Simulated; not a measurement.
# Geometry relaxation of Ga₄N₄Cl (part 1 of 5)

System: Ga₄N₄Cl (slab, 9 atoms in the cell).
Method: DFT PBE, scalar-relativistic, plane waves, PAW, PAW set soft_1, spin-polarised.

The structure derives from an entry of the Crystallography Open Database. The input holds or restrains some coordinates. Forces given for the steps count only the free coordinates. Figures and captions count atoms from 1; the log counts them from 0 in places.

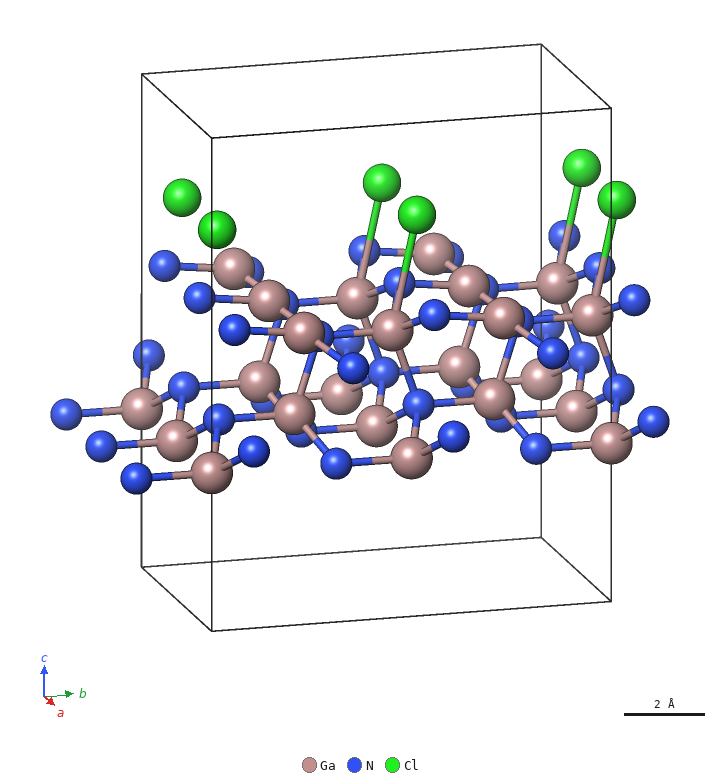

Fig. 1: The input geometry (ball-and-stick view of the 2 × 2 repeat of the cell, with the vacuum cut short, seen slightly off an axis; bonded neighbours outside the cell are drawn too). An atom can appear more than once, as a periodic image.

**Input file**
```yaml
crystal:
  lattice:
    - [3.2186527257, 0.0, 0.0]
    - [0.0, 5.2434880734, 0.0]
    - [0.0, 0.0, 19.19107783]
  atoms:
    - { symbol: Ga, position: [0.0, 0.0008659249, 0.2084301901] }
    - { symbol: "N", position: [0.0, 0.6241340751, 0.2084301901] }
    - { symbol: Ga, position: [0.5, 0.5008659249, 0.2568456578] }
    - { symbol: "N", position: [0.5, 0.1241340751, 0.2568456578] }
    - { symbol: Ga, position: [0.5, 0.9918618155, 0.3610150163] }
    - { symbol: "N", position: [0.5, 0.6214454683, 0.3602829984] }
    - { symbol: Ga, position: [0.0, 0.4623164214, 0.3897090821] }
    - { symbol: "N", position: [0.0, 0.115521964, 0.4007632035] }
    - { symbol: Cl, position: [0.5, 0.115521964, 0.5153998081], spin: 1.0 }
basis:
  ecutwfc: 420
kpoints:
  mp_grid: { grid: [8, 5, 1] }
hamiltonian:
  xc: pbe
  pseudopotentials: { kind: paw, paw: { folder: soft_1 } }
scf:
  occupations: { method: gaussian, width: 0.05 }
output:
  forces: true
  eigenvalues: true
  populations: true
magnetization:
  spin_polarized: true
relax:
  adjacent_minimum: "off"
  f_tol: 0.025
  max_steps: 16
  constraints: [{ sites: [0, 1, 2, 3, 4, 5, 6, 7] }, { sites: [8], fix: xy }]
efield:
  axis: 3
  dipole_correction: true
  ramp_width: 0.04
```

Launched with:
```bash
dft run input.yaml --threads 4 --pin off --max-ram 12288MiB --backend cpu --events-out ev --progress --plain --runs-dir out
```

**Output**
```
Engine: dft, aarch64-unknown-linux-gnu
Pseudopotentials: kind: paw
Pseudopotential: Ga, paw, valence charge 13, recommended cutoff 420 eV (normal), [file]
Pseudopotential: N, paw, valence charge 5, recommended cutoff 420 eV (normal), [file]
Pseudopotential: Cl, paw, valence charge 7, recommended cutoff 420 eV (normal), [file]
Functional definition: PBE
  parameter kappa = 0.804
  parameter beta = 0.06672455060314922
  exchange = pbe_x(kappa = kappa, mu = beta*pi^2/3)
  correlation = pbe_c(beta = beta)
Crystal: 9 atoms, lattice volume = 323.887 Å³
Basis set: ecut = 420 eV, 6387 PW (Γ), exchange–correlation on 48×72×270 points (8 copies of the dense FFT grid, shifted against one another)
Bands: 49, of which v1, the nominal top of the filled ones, is band 40 counted from 1 (39 counted from 0)
Symmetry: 2 space group operations
k-points: 15 of 40 (time reversal used)
Non-local potential: Ga, projectors of the file, l = 0: 2, l = 1: 2, l = 2: 3, l = 3: 1
Non-local potential: N, projectors of the file, l = 0: 2, l = 1: 2, l = 2: 1
Non-local potential: Cl, projectors of the file, l = 0: 2, l = 1: 2, l = 2: 1
PAW form: soft (Blöchl's): semilocal exchange-correlation on the pseudo side does not see the compensation charge
PAW one-centre angular grid: Ga, 590 points (default); XC on 64 Gauss nodes
PAW one-centre angular grid: N, 110 points (default); XC on 64 Gauss nodes
PAW one-centre angular grid: Cl, 110 points (default); XC on 64 Gauss nodes
Initial density: superposition of atomic densities (neutral atoms: chi_scale 0, normalization atom)
Starting moments: Σ|m| = 1 μB on 1 of 9 sites
Initial wavefunctions: pseudopotential atomic-orbital guess
Functional: x = pbe(κ = 0.804, μ = 0.2195149727645171), c = pbe(β = 0.06672455060314922)
SCF iter   1: F=—  HF=-17755.692807 eV  |F-HF|=—  |Δ(HF+E_count)|=         —  Δρ=4.62e-2 (↑4.62e-2 ↓4.54e-2)  dr2=3.53e1  dr2_m=4.64e-2  M=0.750 μB ∫|m|=0.770 μB  β_m=0.30  ethr=3.10e-3  p=-0.000 e·Å  D=-2.47e-6 V/Å  ΔV_dip=0.00 eV  dr2_dipole=1.26e-2  V_vac-E_F(+/−)=8.14/8.14 eV  ⟨swp⟩=6.9  Hψ=6392  notcnv=0  defer=2
efield: sawtooth ramp at fractional position 0.8419 (placed from the atoms, in the widest stretch of the axis that holds none; the zero of the levels goes with the place), width 0.0400; the density the first Hamiltonian is built on has a dipole p = -0.000 e·Å; the dipole correction subtracts the counter field D = -2.47e-6 V/Å, which shifts the + side's vacuum level by +0.00 eV against the − side's; the planar-averaged density in the ramp window peaks in size at 5.7e-6 e/Å³
preconditioner: auto → Resta (q_TF=auto, 2.157 Å⁻¹)  ε∞=2.6  [insulator: Δε(μ)=0.052 eV  Ē_g=14.689 eV  σ=0.050 eV  W_gap=0.52  n_scr=44 (ndim 8)  ℏωp=18.3 eV  f_vac=0.563  D(μ)=2.92/eV (n_scr^D=12)  ε∞_Penn≈2.6  vacuum switching on, ρ_ref=1.6e-2 e/Å³]
spin=Collinear: Resta preconditioning applied to the charge; magnetization (m = ρ↑ − ρ↓) channel mixes plain (no charge-response kernel on spin).
SCF iter   2: F=—  HF=-17747.540997 eV  |F-HF|=—  |Δ(HF+E_count)|=    8.15e0  Δρ=1.87e-2 (↑1.65e-2 ↓1.87e-2)  dr2=4.07e0  dr2_m=9.55e-2  M=0.686 μB ∫|m|=0.707 μB  β_m=0.30  ethr=3.10e-3  p=-0.049 e·Å  D=-2.76e-2 V/Å  ΔV_dip=0.53 eV  dr2_dipole=3.29e-1  V_vac-E_F(+/−)=7.35/6.82 eV  ⟨swp⟩=3.2  Hψ=3332  notcnv=0  defer=88  κ⁻¹=1.0e0(r=1)
preconditioner: auto → LDOS  [metal: Δε(μ)=0.009 eV  Ē_g=14.842 eV  σ=0.050 eV  W_gap=0.10  n_scr=44 (ndim 8)  ℏωp=18.3 eV  f_vac=0.567  D(μ)=6.30/eV (n_scr^D=28)]
spin=Collinear: LDOS preconditioning applied to the charge; magnetization (m = ρ↑ − ρ↓) channel mixes plain (no charge-response kernel on spin).
SCF iter   3: F=—  HF=-17746.957336 eV  |F-HF|=—  |Δ(HF+E_count)|=   5.84e-1  Δρ=1.41e-2 (↑9.71e-3 ↓1.41e-2)  dr2=2.12e0  dr2_m=6.49e-2  M=0.589 μB ∫|m|=0.614 μB  β_m=0.30  ethr=3.10e-3  p=-0.119 e·Å  D=-6.64e-2 V/Å  ΔV_dip=1.27 eV  dr2_dipole=3.93e-1  V_vac-E_F(+/−)=7.01/5.74 eV  ⟨swp⟩=2.3  Hψ=2192  notcnv=0  defer=94  κ⁻¹=1.1e-2(r=2)
SCF iter   4: F=—  HF=-17746.771256 eV  |F-HF|=—  |Δ(HF+E_count)|=   1.86e-1  Δρ=5.20e-3 (↑5.20e-3 ↓4.79e-3)  dr2=3.15e-1  dr2_m=2.52e-2  M=0.763 μB ∫|m|=0.781 μB  β_m=1.00  ethr=2.68e-3  p=-0.219 e·Å  D=-1.22e-1 V/Å  ΔV_dip=2.35 eV  dr2_dipole=1.87e-2  V_vac-E_F(+/−)=7.37/5.02 eV  ⟨swp⟩=2.5  Hψ=1831  notcnv=0  defer=96  κ⁻¹=4.2e-3(r=3)
SCF iter   5: F=—  HF=-17746.753480 eV  |F-HF|=—  |Δ(HF+E_count)|=   1.78e-2  Δρ=3.29e-3 (↑2.88e-3 ↓3.29e-3)  dr2=2.45e-1  dr2_m=1.24e-2  M=0.918 μB ∫|m|=0.939 μB  β_m=1.00  ethr=3.99e-4  p=-0.245 e·Å  D=-1.37e-1 V/Å  ΔV_dip=2.63 eV  dr2_dipole=2.09e-2  V_vac-E_F(+/−)=7.33/4.71 eV  ⟨swp⟩=2.8  Hψ=2311  notcnv=0  defer=93  κ⁻¹=9.5e-4(r=4)
SCF iter   6: F=—  HF=-17746.738564 eV  |F-HF|=—  |Δ(HF+E_count)|=   1.49e-2  Δρ=2.38e-3 (↑2.38e-3 ↓1.40e-3)  dr2=9.30e-2  dr2_m=2.88e-3  M=0.981 μB ∫|m|=1.013 μB  β_m=1.00  ethr=3.10e-4  p=-0.253 e·Å  D=-1.41e-1 V/Å  ΔV_dip=2.71 eV  dr2_dipole=1.00e-2  V_vac-E_F(+/−)=7.38/4.67 eV  ⟨swp⟩=2.2  Hψ=1590  notcnv=0  defer=93  κ⁻¹=3.3e-4(r=5)
SCF iter   7: F=—  HF=-17746.739125 eV  |F-HF|=—  |Δ(HF+E_count)|=   5.62e-4  Δρ=1.66e-3 (↑1.66e-3 ↓1.15e-3)  dr2=4.92e-2  dr2_m=1.08e-3  M=1.000 μB ∫|m|=1.039 μB  β_m=1.00  ethr=1.18e-4  p=-0.257 e·Å  D=-1.44e-1 V/Å  ΔV_dip=2.75 eV  dr2_dipole=5.01e-3  V_vac-E_F(+/−)=7.39/4.63 eV  ⟨swp⟩=2.0  Hψ=1762  notcnv=0  defer=93  κ⁻¹=1.1e-4(r=6)
SCF iter   8: F=—  HF=-17746.740977 eV  |F-HF|=—  |Δ(HF+E_count)|=   1.85e-3  Δρ=8.92e-4 (↑8.92e-4 ↓7.38e-4)  dr2=1.60e-2  dr2_m=5.69e-4  M=1.000 μB ∫|m|=1.043 μB  β_m=1.00  ethr=6.23e-5  p=-0.251 e·Å  D=-1.40e-1 V/Å  ΔV_dip=2.69 eV  dr2_dipole=3.49e-3  V_vac-E_F(+/−)=7.40/4.71 eV  ⟨swp⟩=2.0  Hψ=1714  notcnv=0  defer=93  κ⁻¹=2.1e-5(r=7)
SCF iter   9: F=—  HF=-17746.742147 eV  |F-HF|=—  |Δ(HF+E_count)|=   1.17e-3  Δρ=8.05e-4 (↑4.40e-4 ↓8.05e-4)  dr2=3.97e-3  dr2_m=5.82e-4  M=1.000 μB ∫|m|=1.045 μB  β_m=1.20  ethr=2.03e-5  p=-0.252 e·Å  D=-1.41e-1 V/Å  ΔV_dip=2.70 eV  dr2_dipole=3.77e-4  V_vac-E_F(+/−)=7.41/4.71 eV  ⟨swp⟩=2.0  Hψ=1963  notcnv=0  defer=92
Mixer restart at iter 9: flushing history
spin-set hold released at iteration 9 (site moments contracting): the magnetisation degrees of freedom join the quasi-Newton model from the next iteration; the mixer history was flushed
SCF iter  10: F=—  HF=-17746.743362 eV  |F-HF|=—  |Δ(HF+E_count)|=   1.21e-3  Δρ=6.86e-4 (↑4.08e-4 ↓6.86e-4)  dr2=4.97e-3  dr2_m=8.48e-5  M=1.000 μB ∫|m|=1.044 μB  β_m=0.44  ethr=5.03e-6  p=-0.253 e·Å  D=-1.41e-1 V/Å  ΔV_dip=2.71 eV  dr2_dipole=9.60e-6  V_vac-E_F(+/−)=7.41/4.69 eV  ⟨swp⟩=1.9  Hψ=2098  notcnv=0  defer=92
density mixer auto → msr1: a metal under ldos (density of states about μ 0.55 of a free-electron gas's, 44 screened modes)
SCF iter  11: F=—  HF=-17746.743423 eV  |F-HF|=—  |Δ(HF+E_count)|=   6.14e-5  Δρ=5.64e-4 (↑3.82e-4 ↓5.64e-4)  dr2=4.19e-3  dr2_m=3.58e-5  M=1.000 μB ∫|m|=1.044 μB  β_m=0.72  ethr=5.03e-6  p=-0.253 e·Å  D=-1.42e-1 V/Å  ΔV_dip=2.72 eV  dr2_dipole=4.43e-5  V_vac-E_F(+/−)=7.40/4.69 eV  ⟨swp⟩=1.0  Hψ=1382  notcnv=0  defer=92
SCF iter  12: F=—  HF=-17746.743306 eV  |F-HF|=—  |Δ(HF+E_count)|=   1.17e-4  Δρ=3.18e-4 (↑1.69e-4 ↓3.18e-4)  dr2=1.17e-3  dr2_m=3.50e-5  M=1.000 μB ∫|m|=1.044 μB  β_m=0.82  ethr=5.03e-6  p=-0.254 e·Å  D=-1.42e-1 V/Å  ΔV_dip=2.72 eV  dr2_dipole=7.06e-5  V_vac-E_F(+/−)=7.39/4.67 eV  ⟨swp⟩=1.5  Hψ=1425  notcnv=0  defer=92
SCF iter  13: F=—  HF=-17746.743372 eV  |F-HF|=—  |Δ(HF+E_count)|=   6.55e-5  Δρ=1.65e-4 (↑4.75e-5 ↓1.65e-4)  dr2=3.64e-4  dr2_m=1.71e-5  M=1.000 μB ∫|m|=1.043 μB  β_m=0.91  ethr=1.48e-6  p=-0.253 e·Å  D=-1.42e-1 V/Å  ΔV_dip=2.72 eV  dr2_dipole=7.44e-5  V_vac-E_F(+/−)=7.39/4.67 eV  ⟨swp⟩=2.0  Hψ=1887  notcnv=0  defer=92
SCF iter  14: F=—  HF=-17746.743377 eV  |F-HF|=—  |Δ(HF+E_count)|=   5.11e-6  Δρ=9.20e-5 (↑4.74e-5 ↓9.20e-5)  dr2=1.84e-4  dr2_m=4.75e-6  M=1.000 μB ∫|m|=1.043 μB  β_m=0.87  ethr=4.61e-7  p=-0.253 e·Å  D=-1.41e-1 V/Å  ΔV_dip=2.71 eV  dr2_dipole=4.94e-5  V_vac-E_F(+/−)=7.38/4.67 eV  ⟨swp⟩=2.1  Hψ=2000  notcnv=0  defer=92
SCF iter  15: F=—  HF=-17746.743363 eV  |F-HF|=—  |Δ(HF+E_count)|=   1.33e-5  Δρ=4.90e-5 (↑2.90e-5 ↓4.90e-5)  dr2=5.02e-5  dr2_m=1.40e-6  M=1.000 μB ∫|m|=1.043 μB  β_m=0.81  ethr=2.33e-7  p=-0.252 e·Å  D=-1.41e-1 V/Å  ΔV_dip=2.71 eV  dr2_dipole=1.29e-5  V_vac-E_F(+/−)=7.38/4.67 eV  ⟨swp⟩=2.5  Hψ=2431  notcnv=0  defer=92
SCF iter  16: F=-17746.743353 eV  HF=-17746.743358 eV  |F-HF|=4.85e-6  |Δ(HF+E_count)|=   5.14e-6  Δρ=1.54e-5 (↑1.35e-5 ↓1.54e-5)  dr2=4.04e-6  dr2_m=8.56e-8  M=1.000 μB ∫|m|=1.043 μB  ethr=1.98e-8  p=-0.252 e·Å  D=-1.41e-1 V/Å  ΔV_dip=2.70 eV  dr2_dipole=8.80e-7  V_vac-E_F(+/−)=7.38/4.68 eV  ⟨swp⟩=16.4  Hψ=8781  notcnv=0
SCF 1 converged in 16 iterations: F = -17746.743353 eV  dr2 = 4.04e-6
  greatest PAW one-centre occupation: 0.996 electrons in one spin orbital (limit 2), on the Ga atom at site 2 (counted from 0), in its partial waves of l = 2
relax step   1: F+E_penalty+E_count = -17746.74335335 eV  Δ(F+E_penalty+E_count) = +0.000e0 eV  max|allowed force component| = 4.674e-1 eV/Å  Δτ_max = 0.0000 Å  (16 SCF iters, dr2 threshold 1.56e-5 eV, accepted)
Initial density: handed on by an earlier stage of this run
Starting moments: Σ|m| = 1 μB on 1 of 9 sites; this step starts from the density that it was given
Initial wavefunctions: those handed on with the density
iter 1 solved again at ethr=2.77e-5 eV; its pass at ethr=3.10e-3 eV (dr2=2.18e-2 eV) is discarded
SCF iter   1: F=—  HF=-17746.793951 eV  |F-HF|=—  |Δ(HF+E_count)|=         —  Δρ=2.67e-3 (↑7.34e-4 ↓2.67e-3)  dr2=2.19e-2  dr2_m=6.52e-3  M=0.991 μB ∫|m|=1.046 μB  β_m=1.20  ethr=2.77e-5  p=-0.252 e·Å  D=-1.41e-1 V/Å  ΔV_dip=2.70 eV  dr2_dipole=4.33e-3  V_vac-E_F(+/−)=7.52/4.81 eV  ⟨swp⟩=2.0  Hψ=4579  notcnv=0  defer=95
efield: sawtooth ramp at fractional position 0.8419 (handed on by an earlier solve), width 0.0400; the density the first Hamiltonian is built on has a dipole p = -0.252 e·Å; the dipole correction subtracts the counter field D = -1.41e-1 V/Å, which shifts the + side's vacuum level by +2.70 eV against the − side's; the planar-averaged density in the ramp window peaks in size at 5.0e-6 e/Å³
preconditioner: auto → LDOS  [metal: Δε(μ)=0.047 eV  Ē_g=14.800 eV  σ=0.050 eV  W_gap=0.47  n_scr=44 (ndim 8)  ℏωp=18.3 eV  f_vac=0.575  D(μ)=3.65/eV (n_scr^D=18)]
spin=Collinear: LDOS preconditioning applied to the charge; magnetization (m = ρ↑ − ρ↓) channel mixes plain (no charge-response kernel on spin).
SCF iter   2: F=—  HF=-17746.800889 eV  |F-HF|=—  |Δ(HF+E_count)|=   6.94e-3  Δρ=1.15e-3 (↑8.09e-4 ↓1.15e-3)  dr2=1.25e-2  dr2_m=1.35e-4  M=0.995 μB ∫|m|=1.046 μB  β_m=0.36  ethr=2.77e-5  p=-0.257 e·Å  D=-1.43e-1 V/Å  ΔV_dip=2.75 eV  dr2_dipole=1.23e-3  V_vac-E_F(+/−)=7.55/4.79 eV  ⟨swp⟩=2.4  Hψ=2060  notcnv=0  defer=95
density mixer auto → msr1: a metal under ldos (density of states about μ 0.62 of a free-electron gas's, 44 screened modes)
SCF iter   3: F=—  HF=-17746.799247 eV  |F-HF|=—  |Δ(HF+E_count)|=   1.64e-3  Δρ=8.61e-4 (↑8.61e-4 ↓6.04e-4)  dr2=6.82e-3  dr2_m=3.47e-4  M=0.998 μB ∫|m|=1.046 μB  β_m=0.68  ethr=1.58e-5  p=-0.261 e·Å  D=-1.46e-1 V/Å  ΔV_dip=2.80 eV  dr2_dipole=6.88e-5  V_vac-E_F(+/−)=7.57/4.77 eV  ⟨swp⟩=1.9  Hψ=1721  notcnv=0  defer=95
SCF iter   4: F=—  HF=-17746.799375 eV  |F-HF|=—  |Δ(HF+E_count)|=   1.28e-4  Δρ=4.00e-4 (↑3.01e-4 ↓4.00e-4)  dr2=2.44e-3  dr2_m=1.37e-5  M=0.999 μB ∫|m|=1.046 μB  β_m=0.84  ethr=8.63e-6  p=-0.266 e·Å  D=-1.49e-1 V/Å  ΔV_dip=2.85 eV  dr2_dipole=8.77e-5  V_vac-E_F(+/−)=7.58/4.73 eV  ⟨swp⟩=2.0  Hψ=1592  notcnv=0  defer=95
SCF iter   5: F=—  HF=-17746.799377 eV  |F-HF|=—  |Δ(HF+E_count)|=   2.21e-6  Δρ=2.16e-4 (↑2.16e-4 ↓1.84e-4)  dr2=1.36e-3  dr2_m=1.50e-6  M=0.999 μB ∫|m|=1.046 μB  β_m=0.74  ethr=3.09e-6  p=-0.266 e·Å  D=-1.49e-1 V/Å  ΔV_dip=2.86 eV  dr2_dipole=1.60e-4  V_vac-E_F(+/−)=7.59/4.74 eV  ⟨swp⟩=2.0  Hψ=1710  notcnv=0  defer=95
SCF iter   6: F=—  HF=-17746.799332 eV  |F-HF|=—  |Δ(HF+E_count)|=   4.55e-5  Δρ=1.18e-4 (↑1.18e-4 ↓5.61e-5)  dr2=2.18e-4  dr2_m=9.99e-6  M=1.000 μB ∫|m|=1.046 μB  β_m=0.70  ethr=1.72e-6  p=-0.267 e·Å  D=-1.49e-1 V/Å  ΔV_dip=2.87 eV  dr2_dipole=8.40e-5  V_vac-E_F(+/−)=7.59/4.73 eV  ⟨swp⟩=2.0  Hψ=1820  notcnv=0  defer=95
SCF iter   7: F=—  HF=-17746.799321 eV  |F-HF|=—  |Δ(HF+E_count)|=   1.10e-5  Δρ=5.63e-5 (↑5.17e-5 ↓5.63e-5)  dr2=1.90e-5  dr2_m=5.76e-6  M=1.000 μB ∫|m|=1.046 μB  β_m=0.69  ethr=2.75e-7  p=-0.265 e·Å  D=-1.48e-1 V/Å  ΔV_dip=2.85 eV  dr2_dipole=7.52e-10  V_vac-E_F(+/−)=7.59/4.74 eV  ⟨swp⟩=2.0  Hψ=2447  notcnv=0  defer=95
iter 8 did not close the SCF: its close was put off for a magnetic moment that had not settled (scf_convergence_deferred on its scf_iter line)
SCF iter   8: F=-17746.799328 eV  HF=-17746.799329 eV  |F-HF|=1.74e-6  |Δ(HF+E_count)|=   8.82e-6  Δρ=2.83e-5 (↑1.43e-5 ↓2.83e-5)  dr2=2.81e-6  dr2_m=1.14e-6  M=1.000 μB ∫|m|=1.046 μB  β_m=0.78  ethr=1.73e-8  p=-0.266 e·Å  D=-1.48e-1 V/Å  ΔV_dip=2.85 eV  dr2_dipole=5.69e-7  V_vac-E_F(+/−)=7.58/4.74 eV  ⟨swp⟩=14.7  Hψ=7404  notcnv=0
iter 9 did not close the SCF: its close was put off for a magnetic moment that had not settled (scf_convergence_deferred on its scf_iter line)
SCF iter   9: F=-17746.799330 eV  HF=-17746.799330 eV  |F-HF|=7.94e-7  |Δ(HF+E_count)|=   9.49e-7  Δρ=1.28e-5 (↑7.34e-6 ↓1.28e-5)  dr2=9.79e-7  dr2_m=1.84e-7  M=1.000 μB ∫|m|=1.046 μB  β_m=0.74  ethr=3.56e-9  p=-0.266 e·Å  D=-1.48e-1 V/Å  ΔV_dip=2.85 eV  dr2_dipole=1.16e-7  V_vac-E_F(+/−)=7.58/4.74 eV  ⟨swp⟩=4.3  Hψ=5861  notcnv=0
SCF iter  10: F=-17746.799330 eV  HF=-17746.799330 eV  |F-HF|=1.60e-7  |Δ(HF+E_count)|=   1.67e-7  Δρ=5.06e-6 (↑4.77e-6 ↓5.06e-6)  dr2=4.04e-7  dr2_m=3.31e-8  M=1.000 μB ∫|m|=1.046 μB  ethr=1.24e-9  p=-0.266 e·Å  D=-1.48e-1 V/Å  ΔV_dip=2.85 eV  dr2_dipole=1.67e-7  V_vac-E_F(+/−)=7.58/4.74 eV  ⟨swp⟩=4.0  Hψ=4915  notcnv=0
SCF 2 converged in 10 iterations: F = -17746.799330 eV  dr2 = 4.04e-7
```

The PBE relaxation behind this (9 atoms in its input) took 4.5 min (wall time) on 4 threads of Arm Neoverse V1, with a peak memory of 0.92 GiB. The host was shared, so the time is rough. The program was a development build.
